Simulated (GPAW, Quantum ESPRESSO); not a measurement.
The O K edge of atom 3 in RbHO (P2_1/m), with 1 H at 0.97 Å, 1 Rb at 2.78 Å, 4 Rb at 2.91 to 3.02 Å and 1 Rb at 3.31 Å (7-fold, site symmetry m), was computed in 2 ways: full core hole (charged cell) and no core hole. Program and functional: Quantum ESPRESSO XSpectra, LDA, Lorentzian half width 0.3 eV up to 4 eV, rising linearly to 2.5 eV at 25 eV; cells of 6 and 12 atoms (the run without a hole in the smaller).

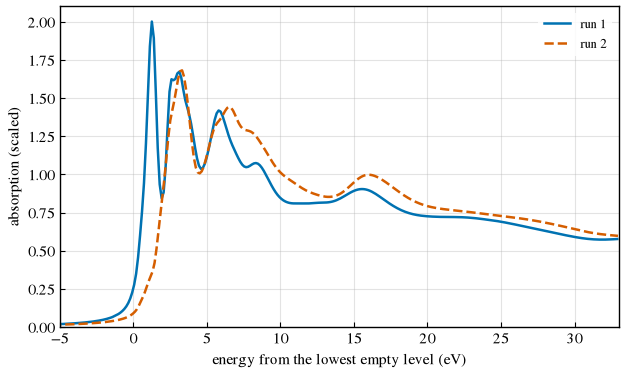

Each run is counted from its own lowest empty level or Fermi level and scaled to a mean of 1 over its first 20 eV. (XSpectra's own axis starts at xe0, in the gap; it has been shifted.)

**Question.** Which run is which?

Run 1: full core hole (charged cell) (area from −2 to 6 eV 7.7, main maxima 1.3 eV (2.00), 3.1 eV (1.67), 5.8 eV (1.42) and 15.5 eV (0.90)). Run 2: no core hole (area from −2 to 6 eV 5.9, main maxima 3.3 eV (1.68), 6.5 eV (1.44) and 16.0 eV (1.00)). With each curve scaled to its own mean, the area from −2 to 6 eV with the hole is 7.7 against 5.9, and the centre of weight from −1 to 20 eV moves by -0.9 eV: the hole pulls the absorber's empty states down.

Measured cost of this study's runs, whether or not they are used above (LDA, RbHO, cutoff 50 Ry), on shared hosts:

| program | run | atoms | k-mesh | core hole | hardware | wall time |
| --- | --- | --- | --- | --- | --- | --- |
| Quantum ESPRESSO's pw.x | SCF | 6 | 7×7×5 | – | 4 MPI ranks of Arm Neoverse V2 | 32 s |
| Quantum ESPRESSO's xspectra.x | a stored spectrum broadened anew | 6 | 6×6×4 | – | 1 thread of Arm Neoverse V2 | 6.1 s |
| Quantum ESPRESSO's pw.x | SCF | 12 | 3×3×3 | FCH | 4 MPI ranks of Arm Neoverse V2 | 27 s |
| Quantum ESPRESSO's xspectra.x | a stored spectrum broadened anew | 12 | 4×4×4 | FCH | 1 thread of Arm Neoverse V2 | 3.6 s |

Each time is that of one step. Some steps read the files of earlier runs, which need not all be listed here.

[Hosts, paths, dates, database ids (printed as entryN), source tags and the programs' standing remarks are cut or masked in the printed files.]

[Lists of maxima count a maximum above −3 eV only where it reaches 4 % of the highest in the window and stands out from its surroundings by 2 % of it (1.5 % where it reaches 55 %); shoulders and weaker maxima are passed over, and of the rest the first, up to two pre-edge ones and the few strongest are named.]

[This study's Quantum ESPRESSO runs used version 7.5.]
